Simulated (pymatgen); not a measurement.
# LiTiPO₅ in two crystal structures

LiTiPO₅ is shown here in two structures: orthorhombic Pnma with a = 7.401 Å, b = 6.375 Å and c = 7.235 Å, and triclinic P1̄ with a = 6.904 Å, b = 7.197 Å, c = 7.903 Å, α = 90.5°, β = 91.3° and γ = 117.2°. Both are simulations from the crystal structure: Cu Kα₁ radiation (1.5406 Å), from 0° to 30°, kinematic theory, the atoms at rest. Lines under 1 % of the strongest are left out.

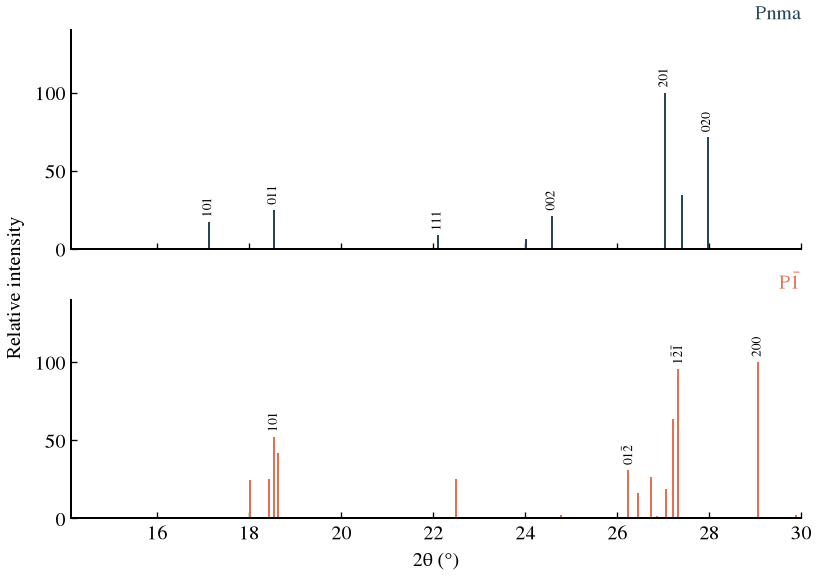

A line at 27.97° (71 %) points to Pnma: P1̄ has none within 0.6° of it. A line at 29.07° (100 %) points to P1̄: Pnma has none within 0.6° of it. The Pnma form takes 10.7 Å³ an atom, the P1̄ form 10.9 Å³. The simulation doesn't tell which of the two is stable.

Wall times of the underlying runs (pymatgen, X-ray powder pattern, LiTiPO5): 2 runs, 1.1 s each, on 1 thread of Arm Neoverse V2, shared host.
